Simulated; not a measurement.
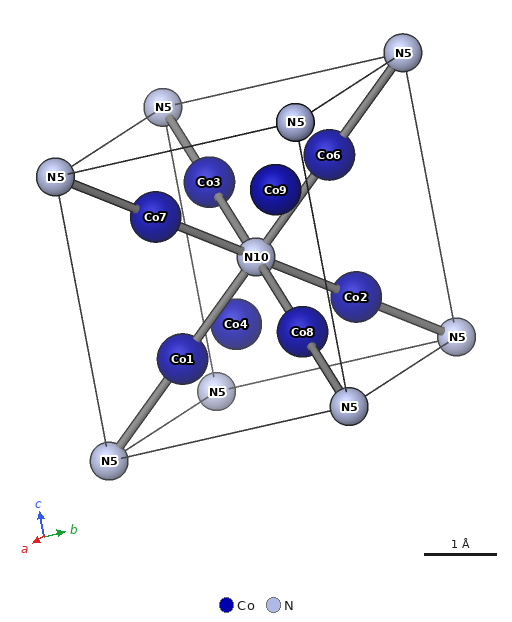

The structure as given in the input (ball-and-stick view of the cell of the calculation, seen slightly off an axis; atoms are numbered from 1 in the order of the input).

Single-point calculation, with input and output: Co4N (part 1 of 2)

- system: Co4N (10 atoms in the cell)
- method: DFT, PBE, plane waves, PAW, spin-polarised

The structure derives from a Materials Project entry. Figures and captions count atoms from 1; the log counts them from 0 in places.

### What the program printed
```
Warning: basis.ecutwfc = 300 eV is below the records' recommended 420 eV, and the density's cutoff is lower with it unless basis.ecutrho_ratio is high enough to keep the records' density cutoff: compare with a run at a higher cutoff
Warning: basis.ecutrho_ratio = 4 (ecutrho = 1200 eV) is below the records' recommended 1680 eV
Engine: dft, x86_64-unknown-linux-gnu
Pseudopotentials: kind: paw
Pseudopotential: Co, paw, valence charge 17, recommended cutoff 420 eV (normal), Co.paw
Pseudopotential: N, paw, valence charge 5, recommended cutoff 420 eV (normal), N.paw
Functional definition: PBE
  parameter kappa = 0.804
  parameter beta = 0.06672455060314922
  exchange = pbe_x(kappa = kappa, mu = beta*pi^2/3)
  correlation = pbe_c(beta = beta)
Crystal: 10 atoms, lattice volume = 101.891 Å³
Basis set: ecut = 300 eV, 1243 PW (Γ), exchange–correlation on 60×60×60 points (8 copies of the dense FFT grid, shifted against one another)
Bands: 95, of which v1, the nominal top of the filled ones, is band 73 counted from 1 (72 counted from 0)
Symmetry: 12 space group operations
Space group: R-3m (ITA 166), of the structure as read, at distance tolerance 4.7e-5 Å
Magnetic group: BNS 166.102 (UNI 1332), of the structure as read, at distance tolerance 4.7e-5 Å
k-points: 13 of 64
Non-local potential: Co, projectors of the file, l = 0: 3, l = 1: 2, l = 2: 3, l = 3: 1
Non-local potential: N, projectors of the file, l = 0: 2, l = 1: 2, l = 2: 1
PAW form: soft (Blöchl's): semilocal exchange-correlation on the pseudo side does not see the compensation charge
PAW one-centre angular grid: Co, 590 points (default); XC on 64 Gauss nodes
PAW one-centre angular grid: N, 110 points (default); XC on 64 Gauss nodes
Initial density: superposition of atomic densities (chi_scale 0.1, normalization cell, long waves kept (reshape's long-wave potential 0.02 eV rms))
Starting moments: Σ|m| = 12 μB on 8 of 10 sites
Starting magnetic order: antiferromagnet; a translation exchanges its spin sublattices: spin-degenerate at every k-point
Initial wavefunctions: pseudopotential atomic-orbital guess
Functional: x = pbe(κ = 0.804, μ = 0.2195149727645171), c = pbe(β = 0.06672455060314922)
SCF iter   1: F=—  HF=-41772.147495 eV  |F-HF|=—  |Δ(HF+E_count)|=         —  Δρ=1.21e-1 (↑1.21e-1 ↓1.21e-1)  dr2=4.51e1  dr2_m=2.12e0  M=0.000 μB ∫|m|=9.004 μB  β_m=0.30  ethr=3.10e-3  ⟨swp⟩=4.1  Hψ=3578  notcnv=0  defer=54
preconditioner: auto → Kerker (q_TF=auto, 2.897 Å⁻¹)  [metal: Δε(μ)=0.019 eV  Ē_g=8.545 eV  σ=0.050 eV  W_gap=0.21  n_scr=50 (ndim 8)  ℏωp=33.3 eV  f_vac=0.000  D(μ)=20.95/eV (n_scr^D=386)]
spin=Collinear: Kerker preconditioning applied to the charge; magnetization (m = ρ↑ − ρ↓) channel mixes plain (no charge-response kernel on spin).
SCF iter   2: F=—  HF=-41777.445984 eV  |F-HF|=—  |Δ(HF+E_count)|=    5.30e0  Δρ=3.19e-1 (↑3.19e-1 ↓3.19e-1)  dr2=2.83e2  dr2_m=1.90e1  M=0.000 μB ∫|m|=8.937 μB  β_m=0.30  ethr=3.10e-3  ⟨swp⟩=2.4  Hψ=2412  notcnv=0  defer=186
SCF iter   3: F=—  HF=-41770.611410 eV  |F-HF|=—  |Δ(HF+E_count)|=    6.83e0  Δρ=3.89e-2 (↑3.89e-2 ↓3.89e-2)  dr2=4.72e0  dr2_m=2.13e-1  M=0.000 μB ∫|m|=8.929 μB  β_m=0.30  ethr=3.10e-3  ⟨swp⟩=2.2  Hψ=2371  notcnv=0  defer=186
SCF iter   4: F=—  HF=-41770.261095 eV  |F-HF|=—  |Δ(HF+E_count)|=   3.50e-1  Δρ=1.95e-2 (↑1.95e-2 ↓1.95e-2)  dr2=3.83e-1  dr2_m=2.51e-1  M=0.000 μB ∫|m|=9.226 μB  β_m=0.30  ethr=3.10e-3  ⟨swp⟩=1.5  Hψ=1298  notcnv=0  defer=174
SCF iter   5: F=—  HF=-41770.227624 eV  |F-HF|=—  |Δ(HF+E_count)|=   3.35e-2  Δρ=2.55e-2 (↑2.55e-2 ↓2.55e-2)  dr2=2.39e-1  dr2_m=5.23e-1  M=0.000 μB ∫|m|=9.361 μB  β_m=0.30  ethr=2.62e-4  ⟨swp⟩=2.1  Hψ=1320  notcnv=0  defer=170
SCF iter   6: F=—  HF=-41770.269707 eV  |F-HF|=—  |Δ(HF+E_count)|=   4.21e-2  Δρ=1.71e-2 (↑1.71e-2 ↓1.71e-2)  dr2=1.79e-2  dr2_m=2.61e-1  M=0.000 μB ∫|m|=9.302 μB  β_m=0.30  ethr=1.64e-4  ⟨swp⟩=2.0  Hψ=1531  notcnv=0  defer=170
SCF iter   7: F=—  HF=-41770.309164 eV  |F-HF|=—  |Δ(HF+E_count)|=   3.95e-2  Δρ=1.78e-2 (↑1.78e-2 ↓1.78e-2)  dr2=6.32e-2  dr2_m=2.79e-1  M=0.000 μB ∫|m|=9.288 μB  β_m=0.30  ethr=1.22e-5  ⟨swp⟩=2.1  Hψ=1856  notcnv=0  defer=170
SCF iter   8: F=—  HF=-41770.335012 eV  |F-HF|=—  |Δ(HF+E_count)|=   2.58e-2  Δρ=1.52e-2 (↑1.52e-2 ↓1.52e-2)  dr2=5.99e-2  dr2_m=2.03e-1  M=0.000 μB ∫|m|=9.264 μB  β_m=0.30  ethr=1.22e-5  ⟨swp⟩=1.6  Hψ=1428  notcnv=0  defer=164
SCF iter   9: F=—  HF=-41770.352793 eV  |F-HF|=—  |Δ(HF+E_count)|=   1.78e-2  Δρ=8.86e-3 (↑8.86e-3 ↓8.86e-3)  dr2=5.63e-2  dr2_m=5.72e-2  M=0.000 μB ∫|m|=9.157 μB  β_m=0.30  ethr=1.22e-5  ⟨swp⟩=1.9  Hψ=1486  notcnv=0  defer=164
SCF iter  10: F=—  HF=-41770.362891 eV  |F-HF|=—  |Δ(HF+E_count)|=   1.01e-2  Δρ=1.19e-2 (↑1.19e-2 ↓1.19e-2)  dr2=4.74e-2  dr2_m=1.20e-1  M=0.000 μB ∫|m|=9.193 μB  β_m=0.30  ethr=1.22e-5  ⟨swp⟩=2.0  Hψ=1333  notcnv=0  defer=164
SCF iter  11: F=—  HF=-41770.371378 eV  |F-HF|=—  |Δ(HF+E_count)|=   8.49e-3  Δρ=7.54e-3 (↑7.54e-3 ↓7.54e-3)  dr2=2.66e-4  dr2_m=5.30e-2  M=0.000 μB ∫|m|=9.126 μB  β_m=0.30  ethr=1.22e-5  ⟨swp⟩=1.8  Hψ=1305  notcnv=0  defer=164
SCF iter  12: F=—  HF=-41770.378434 eV  |F-HF|=—  |Δ(HF+E_count)|=   7.06e-3  Δρ=9.46e-3 (↑9.46e-3 ↓9.46e-3)  dr2=5.19e-2  dr2_m=7.12e-2  M=0.000 μB ∫|m|=9.132 μB  β_m=0.30  ethr=1.82e-7  ⟨swp⟩=2.0  Hψ=1936  notcnv=0  defer=164
SCF iter  13: F=—  HF=-41770.383274 eV  |F-HF|=—  |Δ(HF+E_count)|=   4.84e-3  Δρ=8.11e-3 (↑8.11e-3 ↓8.11e-3)  dr2=4.61e-2  dr2_m=5.04e-2  M=0.000 μB ∫|m|=9.099 μB  β_m=0.30  ethr=1.82e-7  ⟨swp⟩=2.0  Hψ=1978  notcnv=0  defer=164
SCF iter  14: F=—  HF=-41770.385797 eV  |F-HF|=—  |Δ(HF+E_count)|=   2.52e-3  Δρ=5.56e-3 (↑5.56e-3 ↓5.56e-3)  dr2=1.14e-2  dr2_m=2.62e-2  M=0.000 μB ∫|m|=9.050 μB  β_m=0.30  ethr=1.82e-7  ⟨swp⟩=2.2  Hψ=1998  notcnv=0  defer=164
Mixer restart at iter 14: flushing history
spin-set hold released at iteration 14 (site moments contracting): the magnetisation degrees of freedom join the quasi-Newton model from the next iteration; the mixer history was flushed
SCF iter  15: F=—  HF=-41770.389180 eV  |F-HF|=—  |Δ(HF+E_count)|=   3.38e-3  Δρ=4.93e-3 (↑4.93e-3 ↓4.93e-3)  dr2=4.78e-2  dr2_m=8.93e-3  M=0.000 μB ∫|m|=8.962 μB  β_m=0.31  ethr=1.82e-7  ⟨swp⟩=2.5  Hψ=2105  notcnv=0  defer=164
SCF iter  16: F=—  HF=-41770.393747 eV  |F-HF|=—  |Δ(HF+E_count)|=   4.57e-3  Δρ=1.06e-2 (↑1.06e-2 ↓1.06e-2)  dr2=1.91e-1  dr2_m=5.64e-2  M=0.000 μB ∫|m|=9.059 μB  β_m=0.03  ethr=1.82e-7  ⟨swp⟩=3.0  Hψ=2165  notcnv=0  defer=164  recentre
SCF iter  17: F=—  HF=-41770.389396 eV  |F-HF|=—  |Δ(HF+E_count)|=   4.35e-3  Δρ=3.35e-3 (↑3.35e-3 ↓3.35e-3)  dr2=1.19e-3  dr2_m=9.94e-3  M=0.000 μB ∫|m|=8.966 μB  β_m=0.08  ethr=1.82e-7  ⟨swp⟩=2.9  Hψ=2140  notcnv=0  defer=164
SCF iter  18: F=—  HF=-41770.390745 eV  |F-HF|=—  |Δ(HF+E_count)|=   1.35e-3  Δρ=2.93e-3 (↑2.93e-3 ↓2.93e-3)  dr2=1.14e-3  dr2_m=7.51e-3  M=0.000 μB ∫|m|=8.933 μB  β_m=0.29  ethr=1.82e-7  ⟨swp⟩=2.0  Hψ=1560  notcnv=0  defer=164
SCF iter  19: F=—  HF=-41770.393576 eV  |F-HF|=—  |Δ(HF+E_count)|=   2.83e-3  Δρ=1.69e-3 (↑1.69e-3 ↓1.69e-3)  dr2=6.44e-4  dr2_m=2.44e-3  M=0.000 μB ∫|m|=8.814 μB  β_m=0.55  ethr=1.82e-7  ⟨swp⟩=2.1  Hψ=2030  notcnv=0  defer=164
SCF iter  20: F=—  HF=-41770.394865 eV  |F-HF|=—  |Δ(HF+E_count)|=   1.29e-3  Δρ=2.45e-4 (↑2.45e-4 ↓2.45e-4)  dr2=5.82e-5  dr2_m=3.01e-5  M=0.000 μB ∫|m|=8.637 μB  β_m=0.78  ethr=1.82e-7  ⟨swp⟩=2.3  Hψ=2086  notcnv=0  defer=164
SCF iter  21: F=—  HF=-41770.394785 eV  |F-HF|=—  |Δ(HF+E_count)|=   7.94e-5  Δρ=1.55e-4 (↑1.55e-4 ↓1.55e-4)  dr2=3.33e-5  dr2_m=6.86e-6  M=0.000 μB ∫|m|=8.625 μB  β_m=0.89  ethr=3.98e-8  ⟨swp⟩=1.8  Hψ=1392  notcnv=0  defer=170
SCF iter  22: F=—  HF=-41770.394794 eV  |F-HF|=—  |Δ(HF+E_count)|=   8.63e-6  Δρ=1.35e-4 (↑1.35e-4 ↓1.35e-4)  dr2=3.51e-5  dr2_m=3.54e-6  M=0.000 μB ∫|m|=8.625 μB  β_m=0.72  ethr=2.28e-8  ⟨swp⟩=2.0  Hψ=1533  notcnv=0  defer=170
SCF iter  23: F=—  HF=-41770.394792 eV  |F-HF|=—  |Δ(HF+E_count)|=   2.05e-6  Δρ=2.79e-5 (↑2.79e-5 ↓2.79e-5)  dr2=5.40e-7  dr2_m=3.73e-7  M=0.000 μB ∫|m|=8.624 μB  β_m=0.86  ethr=2.28e-8  ⟨swp⟩=2.0  Hψ=1467  notcnv=0  defer=170
SCF iter  24: F=—  HF=-41770.394793 eV  |F-HF|=—  |Δ(HF+E_count)|=   8.51e-7  Δρ=4.51e-5 (↑4.51e-5 ↓4.51e-5)  dr2=4.86e-6  dr2_m=6.05e-7  M=0.000 μB ∫|m|=8.623 μB  β_m=0.86  ethr=3.70e-10  ⟨swp⟩=2.0  Hψ=2004  notcnv=0  defer=170
SCF iter  25: F=-41770.394793 eV  HF=-41770.394793 eV  |F-HF|=3.64e-8  |Δ(HF+E_count)|=   4.57e-8  Δρ=9.03e-6 (↑9.03e-6 ↓9.03e-6)  dr2=8.52e-8  dr2_m=3.28e-8  M=0.000 μB ∫|m|=8.624 μB  ethr=6.85e-11  ⟨swp⟩=7.2  Hψ=5084  notcnv=0
SCF 1 converged in 25 iterations: F = -41770.394793 eV  dr2 = 8.52e-8
  greatest PAW one-centre occupation: 1.003 electrons in one spin orbital (limit 2), on the Co atom at site 8 (counted from 0), in its partial waves of l = 1
```

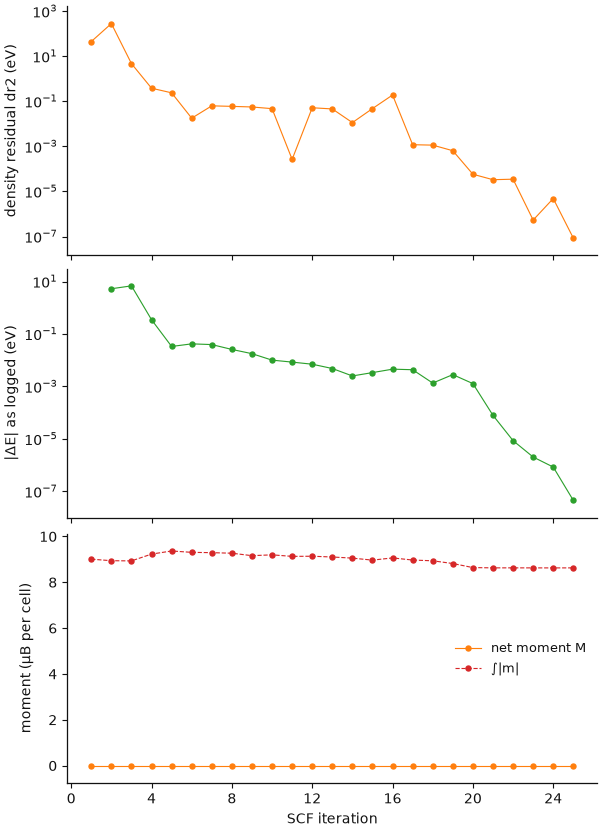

Convergence of the self-consistent field: density residual dr2, size of the energy change and magnetic moment against the SCF iteration. The residual falls unevenly and jumps up by a factor of two or more 6 times on the way down. The net moment stays at 0.0 μB per cell.

```
SCF converged after 25 iterations
Magnetization: 0.0000 μB (73.0000 up, 73.0000 down)
Absolute magnetization: 8.6208 μB (∫|ρ↑−ρ↓|, with the PAW one-centre terms)
Spin contamination: 4.0963 ħ² per cell (⟨S²⟩ above its minimum at these occupations)
Per-site moments (μB) at R_I (Å): [(0.6907209544377026, 0.7645904544918751), (0.6907209544377033, 0.7645904544918751), (0.6907209544377029, 0.7645904544918751), (1.9708211404615714, 1.0812941904034183), (5.196593435854008e-18, 0.7645904544918751), (-0.6907209544377028, 0.7645904544918751), (-0.6907209544377035, 0.7645904544918751), (-0.6907209544377031, 0.7645904544918751), (-1.9708211404615714, 1.0812941904034183), (2.8248171150217717e-18, 0.7645904544918751)]
Free energy (F): -41770.394793 eV
Harris-Foulkes:  -41770.394793 eV  (|F-HF|=3.64e-8)
Internal energy: -41770.379547 eV  (E = F + TS)
E sigma→0 (E₀):  -41770.387170 eV
Entropy (-TS):   -0.015246 eV (-1.525 meV/atom)
Fermi energy:    17.341264 eV
--- Per-component energies (eV) ---
  E_band       = -2089.233244
  E_kinetic    = 3892.000703
  E_local      = -24254.568517  (includes V_loc(G=0)·N_el)
  E_nonlocal   = 3864.472422
  E_hartree    = 10180.101484
  E_xc         = -1383.931447
  E_vxc        = -1783.519626  (∫ρ·V_xc dr)
  E_paw        = -12485.954260  (= ΣΔE_a)
  E_vpaw       = -4167.778304  (= ΣTr[D̂ρ^β])
  E_aug_tail   = -0.007299  (compensation charges beyond the density's cutoff)
  E_ewald      = -21582.492633
  E_smearing   = -0.015246  (= −TS)
  E_closure    = 0.000000  (closes the sum)
  Σ components = -41770.394793   (vs F -41770.394793, Δ=0.00e0)
```

Timing: the run behind this (10 atoms in its input) needed 21 s of wall time on one thread of Intel Xeon at 2.7 GHz, with a peak memory of 0.44 GiB. Command: `dft run input.yaml --threads 1 --pin off --max-ram 2560MiB --backend cpu --events-out ev --progress --plain --runs-dir out`. The host was shared, so the time is rough. The program was a development build.
